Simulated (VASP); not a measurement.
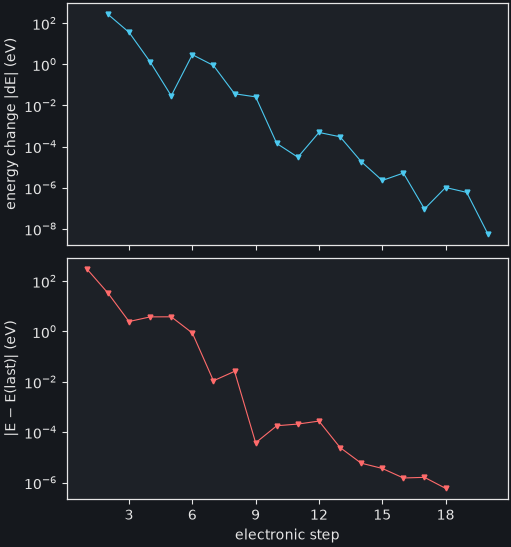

The plot shows the electronic steps of a calculation: energy change |dE|, distance of the free energy from its last value. Energy differences below 3 × 10⁻⁸ eV aren't drawn.

GaN (4 atoms in the cell), run with VASP.

INCAR
```
ENCUT = 520.000000
SIGMA = 0.020000
EDIFF = 1.00e-07
GGA = PE
PREC = Accurate
IBRION = -1
ISIF = 2
ISMEAR = -1
NBANDS = 26
NELM = 120
NSW = 0
LASPH = .TRUE.
LCHARG = .FALSE.
LWAVE = .FALSE.
LREAL = .FALSE.
AMIX = 0.2
```

KPOINTS
```
KPOINTS created by Atomic Simulation Environment
0
Gamma
12 12 6
0 0 0
```

POSCAR
```
Ga N
 1.0000000000000000
     3.3712737214827349    0.0000000000288674    0.0000000000000000
    -1.6856368607663674    2.9196086859005188    0.0000000000000000
     0.0000000000000000    0.0000000000000000    5.0401628547000001
 Ga  N
   2   2
Cartesian
 -0.0000000000166664  1.9464057906099683 -0.0354386205149122
  1.6856368607330345  0.9732028953194178  2.4846428068350881
 -0.0000000000166664  1.9464057906099683  1.9254996910274125
  1.6856368607330345  0.9732028953194178  4.4455811183774134
```

### Did the calculation converge?

The run converged; it took 20 steps. The energy change falls unevenly and jumps up by a factor of two or more 4 times on the way down, most sharply at step 6 (by a factor of about 100). The jump at step 6 comes where the charge density, held fixed for the first 5 steps, starts to be updated.

The VASP run behind this (4 atoms in its input) needed 2.7 min (wall time) on one MPI rank of Intel Xeon Platinum 8488C. Launch command: `mpirun -np 1 vasp_std`. The host was shared, so the time is rough.
